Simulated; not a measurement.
## Run report: RbSb4F13, single-point calculation

- system: RbSb4F13 (I4/m, 18 atoms in the cell)
- method: DFT r2SCAN, scalar-relativistic, plane waves, PAW, no spin polarisation

The structure derives from an entry of the Crystallography Open Database. Figures and captions count atoms from 1; the log counts them from 0 in places.

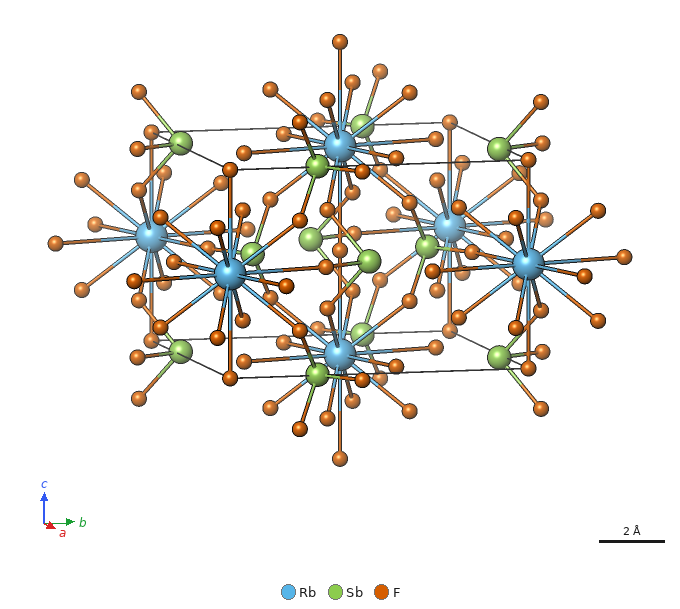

*The structure (ball-and-stick view of the cell 2 times as large as that of the calculation, set on its symmetry axes, seen slightly off an axis; bonded neighbours outside the cell are drawn too).*

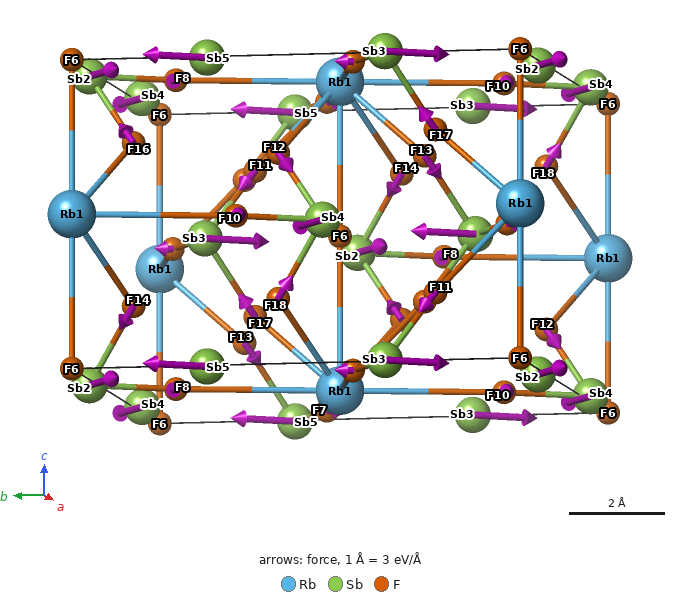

*Forces on the atoms as pink arrows (ball-and-stick view of the cell 2 times as large as that of the calculation, set on its symmetry axes, seen at an oblique angle; atoms are numbered from 1 in the order of the input).*

The largest act on all 4 Sb atoms (4.47 eV/Å); F11, F12, F13, F14, F15, F16 and 2 more (1.99 eV/Å). The geometry is not a stationary point of this energy.

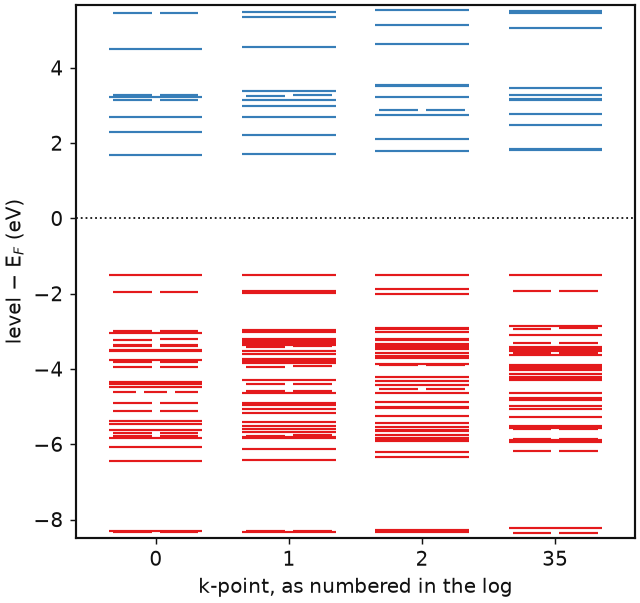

*Kohn–Sham levels near the Fermi level (dotted) at the few k-points that the log prints; levels within 0.02 eV of each other stand side by side.*

Among these points the highest filled and lowest empty levels are 3.17 eV apart; the gap on the full mesh, 2.98 eV, has an edge at a point that isn't printed.

These pictures come from the run below.

Input:
```yaml
crystal:
  lattice:
    - [0.0, 0.0, 6.563]
    - [-4.8175, 4.8175, 3.2815]
    - [-4.8175, -4.8175, 3.2815]
  atoms:
    - { symbol: Rb, position: [0.5, 0.0, 0.0] }
    - { symbol: Sb, position: [0.298, 0.7214, 0.6826] }
    - { symbol: Sb, position: [0.9806, 0.3174, 0.7214] }
    - { symbol: Sb, position: [0.702, 0.2786, 0.3174] }
    - { symbol: Sb, position: [0.0194, 0.6826, 0.2786] }
    - { symbol: F, position: [0.0, 0.0, 0.0] }
    - { symbol: F, position: [0.847, 0.75, 0.556] }
    - { symbol: F, position: [0.403, 0.444, 0.75] }
    - { symbol: F, position: [0.153, 0.25, 0.444] }
    - { symbol: F, position: [0.597, 0.556, 0.25] }
    - { symbol: F, position: [0.333, 0.111, 0.695] }
    - { symbol: F, position: [0.028, 0.305, 0.111] }
    - { symbol: F, position: [0.139, 0.889, 0.305] }
    - { symbol: F, position: [0.444, 0.695, 0.889] }
    - { symbol: F, position: [0.667, 0.889, 0.305] }
    - { symbol: F, position: [0.972, 0.695, 0.889] }
    - { symbol: F, position: [0.861, 0.111, 0.695] }
    - { symbol: F, position: [0.556, 0.305, 0.111] }
basis:
  ecutwfc: 500
  fft_grid_basis: typed
kpoints:
  mp_grid: { grid: [6, 6, 6] }
hamiltonian:
  xc: r2scan
  pseudopotentials: { kind: paw }
scf:
  occupations: { method: gaussian, width: 0.05 }
  n_extra_bands: 18
output:
  forces: true
  stress: false
  eigenvalues: true
  bader: false
  write_density: false
  volumetric_format: npy
  band_densities:
    - { e_range: [-2.09, -1.48] }
    - { e_range: [1.48, 2.09] }
    - { e_range: [4.48, 6.06] }
    - { e_range: [1.46, 4.02] }
    - { e_range: [-1.54, -1.46] }
    - { e_range: [-2.04, -1.82] }
  dos:
    e_range: [-30, 8]
    de: 0.02
    method: { smearing: { sigma: 0.03, scheme: gaussian } }
    projected: { site_lists: { F: [F], Rb: [Rb], Sb: [Sb] } }
checkpoint:
  read: start.run
  write: ck
  compress: false
  write_wavefunctions: false
  write_every: 100000
```

Launched with:
```bash
dft run input.yaml --threads 4 --pin off --max-ram 8192MiB --backend cpu --events-out ev --progress --plain --runs-dir out
```

The program's output:
```
scf.n_extra_bands = 18 over 80 filled bands (N_el = 160.0): the run solves 98 bands
Engine: dft, aarch64-unknown-linux-gnu
Pseudopotentials: kind: paw
Pseudopotential: Rb, paw, valence charge 9, recommended cutoff 500 eV (meta_gga), Rb.paw
Pseudopotential: Sb, paw, valence charge 15, recommended cutoff 500 eV (meta_gga), Sb.paw
Pseudopotential: F, paw, valence charge 7, recommended cutoff 500 eV (meta_gga), F.paw
Functional definition: r2SCAN
  parameter k0 = 0.174
  parameter k1 = 0.065
  parameter a1 = 4.9479
  exchange = r2scan_x(k0 = k0, k1 = k1, a1 = a1)
  correlation = r2scan_c
Crystal: 18 atoms, lattice volume = 304.632 Å³
Basis set: ecut = 500 eV, 7755 PW (Γ), exchange–correlation on 192×240×240 points (64 copies of the dense FFT grid, shifted against one another)
Bands: 98, of which v1, the nominal top of the filled ones, is band 80 counted from 1 (79 counted from 0)
Symmetry: 8 space group operations
Space group: I4/m (ITA 87), of the structure as read, at distance tolerance 6.7e-5 Å
k-points: 36 of 216
Non-local potential: Rb, projectors of the file, l = 0: 3, l = 1: 2, l = 2: 2
Non-local potential: Sb, projectors of the file, l = 0: 2, l = 1: 2, l = 2: 2, l = 3: 2
Non-local potential: F, projectors of the file, l = 0: 2, l = 1: 2, l = 2: 1
PAW form: soft (Blöchl's): semilocal exchange-correlation on the pseudo side does not see the compensation charge
PAW frozen core: Rb, regenerated for the run's functional (the file was generated under x = pbe(κ = 0.804, μ = 0.2195149727645171), c = pbe(β = 0.06672455060314922))
PAW frozen core: Sb, regenerated for the run's functional (the file was generated under x = pbe(κ = 0.804, μ = 0.2195149727645171), c = pbe(β = 0.06672455060314922))
PAW frozen core: F, regenerated for the run's functional (the file was generated under x = pbe(κ = 0.804, μ = 0.2195149727645171), c = pbe(β = 0.06672455060314922))
PAW one-centre angular grid: Rb, 302 points (default); XC on 160 Gauss nodes
PAW one-centre angular grid: Sb, 590 points (default); XC on 160 Gauss nodes
PAW one-centre angular grid: F, 302 points (default); XC on 160 Gauss nodes
Initial density: read from a saved state, or passed on in memory by an earlier SCF of this step, an earlier step, the calling program or the single point that the run made first
Stability of the state it starts from, as read at its close in the unpolarized treatment: not read negative (Ritz values of 1 − χ₀K, real part plus size of imaginary part, from 1.0 to 1.2, by its mixing steps under the symmetry group of the SCF that read it)
Initial wavefunctions: pseudopotential atomic-orbital guess
Functional: x = r2scan, c = r2scan; τ floored in thin density (d = 2e-4 eV/Å³)
iter 1 solved again at ethr=1.35e-7 eV; its pass at ethr=3.10e-3 eV (dr2=2.16e-4 eV) is discarded
SCF iter   1: F=—  HF=-39805.028884 eV  |F-HF|=—  |Δ(HF+E_count)|=         —  Δρ=4.22e-6  dr2=5.91e-8  dr2_τ=3.73e-9  ethr=1.35e-7  ⟨swp⟩=4.9  Hψ=27252  notcnv=0  defer=1
eigensolver tolerance schedule: the retry pair's looser diagonalisation over-reported the residual by 3657.66 of it (diagonalisation noise at 0.19 of the residual, at the tolerance the schedule requests for it); recorded, not acted on — ethr = c·dr2/N_el stays at c = 1.0e-1
preconditioner: auto → Resta (q_TF=auto, 2.451 Å⁻¹)  ε∞=3.4  [insulator: Δε(μ)=2.981 eV  Ē_g=15.143 eV  σ=0.050 eV  W_gap=1.00  n_scr=70 (ndim 8)  ℏωp=23.3 eV  f_vac=0.102  D(μ)=0.00/eV (n_scr^D=0)  ε∞_Penn≈3.4]
SCF iter   2: F=—  HF=-39805.028455 eV  |F-HF|=—  |Δ(HF+E_count)|=   4.29e-4  Δρ=2.54e-6  dr2=1.60e-8  dr2_τ=2.33e-9  ethr=3.69e-11  ⟨swp⟩=11.8  Hψ=19129  notcnv=0
SCF iter   3: F=-39805.028455 eV  HF=-39805.028455 eV  |F-HF|=2.07e-9  |Δ(HF+E_count)|=   3.00e-9  Δρ=1.27e-6  dr2=5.81e-9  dr2_τ=3.60e-10  ethr=1.00e-11  ⟨swp⟩=2.0  Hψ=9714  notcnv=0
SCF 1 converged in 3 iterations: F = -39805.028455 eV  dr2 = 5.81e-9
  greatest PAW one-centre occupation: 0.995 electrons in one spin orbital (limit 2), on the Sb atom at site 3 (counted from 0), in its partial waves of l = 2
NSCF: frozen V_eff on 36 k-points
SCF converged after 3 iterations
Free energy (F): -39805.028455 eV
Harris-Foulkes:  -39805.028455 eV  (|F-HF|=2.07e-9)
Internal energy: -39805.028455 eV  (E = F + TS)
E sigma→0 (E₀):  -39805.028455 eV
Fermi energy:    4.537472 eV
--- Per-component energies (eV) ---
  E_band       = -1646.175657
  E_kinetic    = 3697.921438
  E_local      = -15659.285795  (includes V_loc(G=0)·N_el)
  E_nonlocal   = 2566.412969
  E_hartree    = 6306.993771
  E_xc         = -1655.239254
  E_vxc        = -2060.686538  (∫ρ·V_xc dr)
  E_paw        = -23672.820726  (= ΣΔE_a)
  E_vpaw       = -2952.246452  (= ΣTr[D̂ρ^β])
  E_aug_tail   = 0.013168  (compensation charges beyond the density's cutoff)
  E_vtau       = 147.707421  (kinetic-family band-sum trace: ∫τ·v_τ [+ j·A + Jᵃ·Aᵃ] dr)
  E_ewald      = -11390.493156
  E_core_change = 1.469131  (= ΣΔE_core)
  E_smearing   = -0.000000  (= −TS)
  E_closure    = 0.000000  (closes the sum)
  Σ components = -39805.028455   (vs F -39805.028455, Δ=0.00e0)
--- Forces (eV/Å), atoms counted from 1 ---
  atom   1  Rb     0.00000000    -0.00000000     0.00000000
  atom   2  Sb    -3.69219312    -2.51170648     0.00000000
  atom   3  Sb     2.51170648    -3.69219312     0.00000000
  atom   4  Sb     3.69219312     2.51170648     0.00000000
  atom   5  Sb    -2.51170648     3.69219312     0.00000000
  atom   6  F      0.00000000     0.00000000     0.00000000
  atom   7  F      0.64018726    -1.08289257     0.00000000
  atom   8  F      1.08289257     0.64018726     0.00000000
  atom   9  F     -0.64018726     1.08289257     0.00000000
  atom  10  F     -1.08289257    -0.64018726     0.00000000
  atom  11  F     -1.10444304     0.87194677    -1.41070560
  atom  12  F     -0.87194677    -1.10444304    -1.41070560
  atom  13  F      1.10444304    -0.87194677    -1.41070560
  atom  14  F      0.87194677     1.10444304    -1.41070560
  atom  15  F      1.10444304    -0.87194677     1.41070560
  atom  16  F      0.87194677     1.10444304     1.41070560
  atom  17  F     -1.10444304     0.87194677     1.41070560
  atom  18  F     -0.87194677    -1.10444304     1.41070560
  max |Σ_I F_I| component: 6.66e-16 eV/Å
--- Band table (eV; the first three rows and the last of 36) ---
  k-point 0: bands = ["-26.5863", "-26.5816", "-26.5816", "-26.5778", "-26.5171", "-26.5149", "-26.5145", "-26.5145", "-26.4593", "-26.4581", "-26.4581", "-26.4566", "-26.3893", "-26.3892", "-26.3892", "-26.3884", "-26.3236", "-26.3225", "-26.3222", "-26.3222", "-20.7028", "-20.5766", "-20.5564", "-20.5564", "-20.1155", "-19.3004", "-19.3004", "-19.2928", "-19.2772", "-19.2398", "-19.2398", "-19.2378", "-19.1605", "-17.1053", "-5.2330", "-5.1329", "-5.1329", "-5.0722", "-3.7816", "-3.7816", "-3.7607", "-1.9038", "-1.5395", "-1.2947", "-1.2315", "-1.2315", "-1.1767", "-1.1767", "-1.0741", "-0.9135", "-0.8568", "-0.5697", "-0.5697", "-0.3754", "-0.3754", "-0.0755", "-0.0653", "-0.0653", "0.0693", "0.1313", "0.1908", "0.5794", "0.5846", "0.7202", "0.7202", "0.7858", "1.0037", "1.0509", "1.1416", "1.1416", "1.1844", "1.1844", "1.3204", "1.3207", "1.5029", "1.5338", "1.5338", "2.5725", "2.5725", "3.0468", "6.2201", "6.8318", "7.2271", "7.6814", "7.6814", "7.7676", "7.8231", "7.8231", "9.0456", "10.0002", "10.0002", "10.5592", "13.3257", "13.5570", "14.0162", "14.6365", "14.7799", "14.7799"]
  k-point 1: bands = ["-26.5860", "-26.5819", "-26.5814", "-26.5780", "-26.5170", "-26.5158", "-26.5146", "-26.5136", "-26.4592", "-26.4582", "-26.4580", "-26.4567", "-26.3904", "-26.3901", "-26.3880", "-26.3875", "-26.3235", "-26.3228", "-26.3223", "-26.3220", "-20.6954", "-20.5783", "-20.5610", "-20.5565", "-20.1186", "-19.3204", "-19.2988", "-19.2781", "-19.2713", "-19.2567", "-19.2404", "-19.2192", "-19.1616", "-17.1052", "-5.2331", "-5.1489", "-5.1243", "-5.0524", "-3.7860", "-3.7657", "-3.7610", "-1.8741", "-1.5958", "-1.2918", "-1.2648", "-1.2377", "-1.2186", "-1.1494", "-1.0702", "-0.9702", "-0.8617", "-0.6349", "-0.5178", "-0.4165", "-0.3670", "-0.0931", "-0.0455", "-0.0368", "0.1261", "0.1345", "0.2355", "0.6029", "0.6062", "0.7033", "0.7485", "0.8142", "0.9408", "1.0110", "1.1198", "1.1395", "1.1846", "1.2216", "1.2860", "1.3295", "1.5186", "1.5526", "1.5764", "2.5596", "2.5982", "3.0457", "6.2479", "6.7547", "7.2438", "7.5325", "7.6943", "7.8024", "7.8128", "7.9343", "9.0850", "9.8758", "10.0184", "10.5677", "13.3713", "13.5433", "14.0525", "14.4136", "14.8032", "14.9485"]
  k-point 2: bands = ["-26.5852", "-26.5827", "-26.5806", "-26.5787", "-26.5167", "-26.5166", "-26.5149", "-26.5128", "-26.4591", "-26.4583", "-26.4577", "-26.4569", "-26.3913", "-26.3910", "-26.3871", "-26.3866", "-26.3233", "-26.3230", "-26.3225", "-26.3217", "-20.6773", "-20.5894", "-20.5659", "-20.5568", "-20.1248", "-19.3373", "-19.2957", "-19.2769", "-19.2691", "-19.2543", "-19.2417", "-19.2023", "-19.1647", "-17.1052", "-5.2333", "-5.1705", "-5.1082", "-5.0211", "-3.7955", "-3.7617", "-3.7348", "-1.7946", "-1.6759", "-1.3733", "-1.3345", "-1.2895", "-1.2114", "-1.1145", "-1.0805", "-1.0131", "-0.8849", "-0.7214", "-0.4932", "-0.4629", "-0.3504", "-0.1127", "0.0097", "0.0142", "0.1071", "0.2071", "0.3268", "0.6476", "0.6505", "0.6819", "0.8161", "0.8523", "0.8737", "0.9564", "1.0750", "1.1263", "1.1808", "1.2037", "1.3054", "1.3438", "1.5196", "1.5865", "1.6285", "2.5352", "2.6559", "3.0433", "6.3311", "6.6401", "7.2843", "7.4079", "7.4131", "7.7548", "8.0428", "8.0945", "9.1699", "9.6740", "10.0694", "10.5304", "13.0343", "13.9362", "14.1587", "14.2370", "14.9022", "15.0780"]
  k-point 35: bands = ["-26.5835", "-26.5821", "-26.5819", "-26.5797", "-26.5169", "-26.5160", "-26.5155", "-26.5126", "-26.4590", "-26.4579", "-26.4577", "-26.4575", "-26.3913", "-26.3890", "-26.3890", "-26.3868", "-26.3232", "-26.3231", "-26.3226", "-26.3217", "-20.6161", "-20.6160", "-20.5714", "-20.5703", "-20.1391", "-19.3795", "-19.3039", "-19.3020", "-19.2442", "-19.2263", "-19.2218", "-19.1896", "-19.1788", "-17.1053", "-5.1618", "-5.1383", "-5.1318", "-5.0606", "-3.8080", "-3.8072", "-3.6750", "-1.6420", "-1.6373", "-1.4018", "-1.3490", "-1.3286", "-1.3188", "-1.0661", "-1.0570", "-1.0420", "-0.9744", "-0.7508", "-0.5202", "-0.4516", "-0.2864", "-0.2319", "-0.0933", "0.2335", "0.2685", "0.3244", "0.4044", "0.5084", "0.5607", "0.5918", "0.6322", "0.8975", "0.9532", "0.9715", "1.0176", "1.0708", "1.1253", "1.2194", "1.2294", "1.4366", "1.6077", "1.6195", "1.6693", "2.5979", "2.5995", "3.0244", "6.3475", "6.3824", "7.0124", "7.3110", "7.6801", "7.7196", "7.8100", "7.9962", "9.6044", "10.0038", "10.0467", "10.3157", "13.4805", "13.5692", "14.3428", "14.4578", "15.4054", "15.5611"]
--- Band densities, each state counted as filled ---
  window                                       electrons  max residual (eV)  cut levels
  e_range: [-2.09, -1.48]                       6.000000             1.9e-6           0
  e_range: [1.48, 2.09]                         3.814815             6.4e-5           0
  e_range: [4.48, 6.06]                         8.000000             2.1e-6           0
  e_range: [1.46, 4.02]                        16.000000             1.4e-4           0
  e_range: [-1.54, -1.46]                       2.000000             1.9e-6           0
  e_range: [-2.04, -1.82]                       4.000000             7.5e-7           0
```

Summary:

```tsv
quantity	value
outcome	converged
space group (tolerance 0.01 Å)	I4/m (87)
electrons treated	160
free energy	−39805.0285 eV
Fermi energy	4.537 eV
gap on the k-point mesh	2.98 eV
largest force (length of the vector)	4.466 eV/Å
hardware	4 threads of Arm Neoverse N1, 98 GiB of memory available, shared host
wall time	2.1 min (CPU time 8.4 min)
peak memory	2.3 GiB
```
